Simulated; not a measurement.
# Effective band structure of C with a C vacancy, part 3 of 3

Aim: the bands of C with a C vacancy unfolded onto the small cell's zone, to see what the defect does to them.

DFT, r2SCAN, plane-wave PAW, default files, scalar-relativistic.

So far, gap on the path (eV): step 2 (the host crystal) 0.148.

## (5) Other settings: scf.algorithm = "direct_min"

This step: DFT, r2SCAN, plane-wave PAW, default files, scalar-relativistic; changed: scf.algorithm = "direct_min".

Some settings are changed to see whether the read-outs move.

File input.yaml:

```yaml
crystal:
  lattice:
    - [0.0, 4.2540162426, 0.0]
    - [-4.9121148456, 1.4180054142, -3.3470114498]
    - [-4.9121148456, -1.4180054142, 3.3470114498]
  atoms:
    - { symbol: C, position: [0.1601748135, 0.5047417974, 1.005229091] }
    - { symbol: C, position: [0.6716944925, 0.6261812742, 0.1257607197] }
    - { symbol: C, position: [0.1601748135, 0.244770909, 0.7452582026] }
    - { symbol: C, position: [0.6521281631, 0.3759865966, 0.8740134034] }
    - { symbol: C, position: [0.1697344361, 0.0003768268, 0.499622775] }
    - { symbol: C, position: [0.6716944925, 0.1242392803, 0.6238187258] }
    - { symbol: C, position: [0.1697344361, 0.750377225, 0.2496231732] }
    - { symbol: C, position: [0.6695977896, 0.8757258296, 0.3742741704] }
    - { symbol: C, position: [0.8278579803, 0.4965248265, -0.0035602261] }
    - { symbol: C, position: [0.3361458804, 0.622924078, 0.1225667146] }
    - { symbol: C, position: [0.8278579803, 0.2535602261, 0.7534751735] }
    - { symbol: C, position: [0.8365984448, 1.0007957012, 0.5001128634] }
    - { symbol: C, position: [0.3361458804, 0.1274332854, 0.627075922] }
    - { symbol: C, position: [0.8365984448, 0.7498871366, 0.2492042988] }
    - { symbol: C, position: [0.3378619522, 0.8754750075, 0.3745249925] }
kpoints:
  mp_grid: { grid: [8, 6, 6] }
scf:
  occupations: { method: fermi_dirac, width: 0.05 }
  n_extra_bands: 17
  algorithm: direct_min
hamiltonian:
  xc: r2scan
  pseudopotentials: { kind: paw }
output:
  forces: true
  stress: true
  eigenstates:
    kpoints:
      - [0.0, 0.0, 0.0]
      - [0.0, -0.25, 0.25]
      - [0.0, -0.5, 0.5]
      - [0.0, 0.196582, 0.196582]
      - [0.0, -0.106836, -0.106836]
      - [0.0, -0.410254, -0.410254]
      # [... 12 more points ...]
      - [-0.2724365, 0.4241455, 0.2724365]
      - [-0.5, 0.5, -0.5]
    e_range: [-9.0, 4.0]
    unfold: { supercell_matrix: [[1, 1, -2], [-2, 2, -1], [-2, 2, 1]] }
```

Run with:

```sh
dft run input.yaml --threads 4 --pin off --max-ram 12288MiB --backend cpu --events-out ev --progress --plain --runs-dir out
```

Numbers of over 12 decimals in the logs are rounded to 6 here.

Log:

```text
[...]
Crystal: 15 atoms, lattice volume = 139.880 Å³
Basis set: ecut = 500 eV, 3513 PW (Γ), exchange–correlation on 128×180×180 points (64 copies of the dense FFT grid, shifted against one another)
Bands: 47, of which v1, the nominal top of the filled ones, is band 30 counted from 1 (29 counted from 0)
Symmetry: 2 space group operations
[...]
k-points: 89 of 288 (time reversal used)
[...]
SCF iter   1: F=—  HF=-3766.248216 eV  |F-HF|=—  |Δ(HF+E_count)|=         —  Δρ=1.51e-2  dr2=2.92e-1  dr2_τ=2.71e0  ethr=1.77e-3  ⟨swp⟩=11.9  Hψ=21575  notcnv=0
[...]
SCF iter   5: F=-3766.462346 eV  HF=-3766.462346 eV  |F-HF|=1.65e-8  |Δ(HF+E_count)|=   1.69e-7  Δρ=5.70e-6  dr2=3.24e-8  dr2_τ=3.68e-9  ethr=1.92e-9  ⟨swp⟩=3.9  Hψ=9438  notcnv=0
SCF 1 converged in 5 iterations: F = -3766.462346 eV  dr2 = 3.24e-8
  Residual-converged pass: ⟨swp⟩=3.9  Hψ=9659  notcnv=0  max |occ|·‖R‖ = 6.7e-6 eV (tolerance 6.7e-6 eV)  dr2=3.45e-8  dr2_τ=3.84e-9  dr2_onsite=5.73e-10  max |Δocc| = 3.3e-10
[...]
SCF converged after 5 iterations
Stability not checked: this state was not tested for a lower state beside it, because a direct minimisation reached the state, and no test of it is asked (direct_minimisation; see scf.lower_state_search)
Free energy (F): -3766.462346 eV
[...]
Internal energy: -3766.433185 eV  (E = F + TS)
E sigma→0 (E₀):  -3766.447766 eV
Entropy (-TS):   -0.029161 eV (-1.944 meV/atom)
Fermi energy:    6.172588 eV
[...]
--- Forces (eV/Å), atoms counted from 1 ---
  atom   1  C      0.00180182     0.00074700    -0.00235760
  atom   2  C     -0.00068741     0.00596698     0.00068663
  atom   3  C     -0.00180182     0.00074700    -0.00235760
  atom   4  C     -0.00000000    -0.00200930     0.00924776
  atom   5  C     -0.00758268     0.00209428    -0.00110410
  atom   6  C      0.00068741     0.00596698     0.00068663
  atom   7  C      0.00758268     0.00209428    -0.00110410
  atom   8  C     -0.00000000    -0.00743240     0.00110961
  atom   9  C     -0.01862926    -0.00684914    -0.00212372
  atom  10  C     -0.00507177     0.00022808     0.00065580
  atom  11  C      0.01862926    -0.00684914    -0.00212372
  atom  12  C      0.00420318     0.00080454     0.00034677
  atom  13  C      0.00507177     0.00022808     0.00065580
  atom  14  C     -0.00420318     0.00080454     0.00034677
  atom  15  C      0.00000000     0.00353118    -0.00255258
  max |Σ_I F_I| component: 7.30e-5 eV/Å
--- Stress (GPa, compression-positive) ---
       -2.467502      -0.000000       0.000000
       -0.000000     -15.044937      -0.008540
        0.000000      -0.008540       1.491620
  P = ⅓ Tr σ = -5.3403 GPa (-53.403 kbar)
--- Band table (eV; the first three rows and the last of 89) ---
  k-point 0: bands = [... 26 lower, 4.2044, 4.7210, 5.5236, 6.4612, 6.7835, 7.0859, 7.3142, 7.6426, ... 13 higher]
  k-point 1: bands = [... 26 lower, 3.9136, 4.8945, 5.4507, 6.4590, 6.7696, 7.0294, 7.1885, 7.8229, ... 13 higher]
  k-point 2: bands = [... 26 lower, 3.9553, 4.7561, 5.5359, 6.3520, 6.7609, 6.9103, 7.0746, 7.9791, ... 13 higher]
  k-point 88: bands = [... 26 lower, 2.1131, 2.7261, 3.4430, 5.3200, 6.1940, 6.4268, 7.8900, 8.9672, ... 13 higher]
```

The job ended after 47 s (4 threads of Intel Xeon Platinum 8488C (Sapphire Rapids), shared host; peak memory 1.8 GiB; 3 min of CPU time).

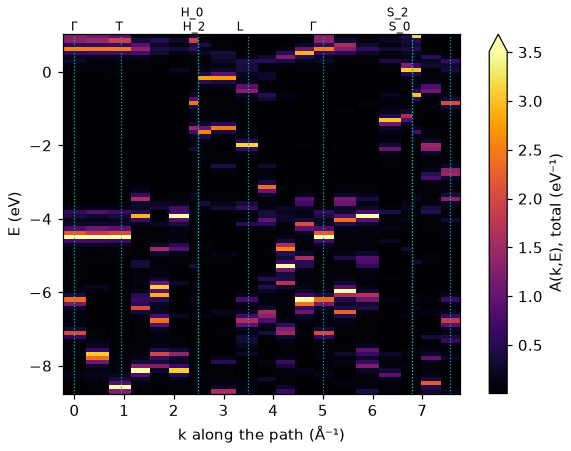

A(k,E), total over k along the path and E. Zero: Fermi level.

Peaks of A(k,E) at the labelled points: for each region the eleven nearest the zero at most, each over 6 % of that point's highest, and the highest may be left out; weight and spread sum the levels within three half widths or 0.3 eV, so near peaks share levels. Peaks of the spectral function, the first 40 of 59 rows:

| point | weight on | E (eV) | A (1/eV) | weight near the peak | rms spread of levels (eV) |
| --- | --- | --- | --- | --- | --- |
| Γ | total | -7.12 | 2.318 | 0.374 | 0 |
| Γ | total | -6.24 | 3.692 | 0.582 | 0 |
| Γ | total | -4.5 | 3.597 | 0.908 | 0.077 |
| Γ | total | -4.34 | 2.71 | 0.908 | 0.077 |
| Γ | total | -3.86 | 1.023 | 0.157 | 0 |
| Γ | total | 0.3 | 0.241 | 0.025 | 0 |
| Γ | total | 0.62 | 2.711 | 0.863 | 0.151 |
| Γ | total | 0.92 | 2.81 | 0.454 | 0.044 |
| T | total | -8.6 | 6.135 | 0.995 | 0.052 |
| T | total | -8.32 | 0.383 | 0.995 | 0.052 |
| T | total | -4.5 | 3.495 | 0.912 | 0.076 |
| T | total | -4.34 | 2.768 | 0.912 | 0.076 |
| T | total | -3.84 | 1.017 | 0.154 | 0 |
| T | total | 0.6 | 2.866 | 0.882 | 0.144 |
| T | total | 0.9 | 2.827 | 0.882 | 0.144 |
| H_2 | total | -5.28 | 0.38 | 0.065 | 0.04 |
| H_2 | total | -3.4 | 0.357 | 0.057 | 0 |
| H_2 | total | -2.1 | 0.307 | 0.044 | 0 |
| H_2 | total | -1.58 | 2.267 | 0.363 | 0 |
| H_2 | total | -0.82 | 3.201 | 0.501 | 0 |
| H_2 | total | 0.6 | 0.7 | 0.432 | 0.117 |
| H_2 | total | 0.86 | 1.958 | 0.432 | 0.117 |
| H_0 | total | -3.6 | 0.402 | 0.079 | 0.069 |
| H_0 | total | -1.62 | 3.605 | 0.575 | 0 |
| H_0 | total | -0.18 | 2.819 | 0.446 | 0 |
| H_0 | total | 0.56 | 0.308 | 0.094 | 0.099 |
| H_0 | total | 0.76 | 0.36 | 0.094 | 0.099 |
| L | total | -6.82 | 1.836 | 0.517 | 0.054 |
| L | total | -6.72 | 2.034 | 0.517 | 0.054 |
| L | total | -6.2 | 0.75 | 0.117 | 0 |
| L | total | -4.14 | 0.495 | 0.076 | 0 |
| L | total | -3.66 | 0.987 | 0.157 | 0 |
| L | total | -2 | 3.117 | 0.497 | 0 |
| L | total | -0.46 | 2.448 | 0.382 | 0 |
| L | total | 0.02 | 0.518 | 0.201 | 0.105 |
| L | total | 0.24 | 0.869 | 0.201 | 0.105 |
| S_0 | total | -4.82 | 0.274 | 0.046 | 0.017 |
| S_0 | total | -3.64 | 0.384 | 0.059 | 0 |
| S_0 | total | -1.24 | 2.616 | 0.418 | 0 |
| S_0 | total | 0.1 | 4.334 | 0.692 | 0 |

The free energy moves by 0.0 meV an atom against the base run.

## (6) Results

| Item | Value |
| --- | --- |
| least gap of the main run, on its meshes and path | under 0.05 eV or none |
| weight of the stored levels near the edges (6 eV each way at most) held by levels of under half a state | 71 %, in 6.7 levels a point |
| strongest listed peak within 13 eV of the zero, at 1486.7 eV | 12.8 eV binding, mostly C 2s |
| strongest listed peak within 13 eV of the zero, at 21.2 eV | 6.8 eV binding, mostly C 2p |

In words: In C with a C vacancy, 6 % of the unfolded weight of the stored levels near the edges (6 eV each way at most) lies in levels of weight 0.8 or more, which follow one band of the small cell, and 71 % in levels under 0.5; close or degenerate levels can share a band's weight without a visible splitting, and the cell has no clear gap on its mesh. At 21.2 eV the valence spectrum has its highest listed peaks within 10.8 eV at 3.9 eV (C 2p), 5.0 eV (C 2p), 6.0 eV (C 2p), 6.1 eV (C 2p) and 6.8 eV (C 2p). At 1486.7 eV the valence spectrum has its highest listed peaks within 21.9 eV at 15.9 eV (C 2s), 17.1 eV (C 2s), 18.1 eV (C 2s), 19.6 eV (C 2s) and 20.4 eV (C 2s). The shell named is the one with most of the intensity, cross sections included, not always the one with most states there. Point labels of the unfolded spectra are those of the small cell's ideal zone; band tables of other cells use their own zones, and a strained cell shifts the points a little. One cell of 15 atoms and one direction of each star were sampled; over many such cells the split levels would merge into broadened bands.

[Logs are printed without paths, hosts, clocks, repeated set-up lines and the standing remarks that a program may print on its own settings, such as how far it seeks lower states.]

[Hosts, paths, dates, database ids (printed as entryN), source tags and the programs' standing remarks are cut or masked in the printed files.]

[Maps of the electrostatic potential energy from the program leave out the sawtooth potential of an applied field or a dipole correction, so their vacuum need not be flat; work functions include it.]
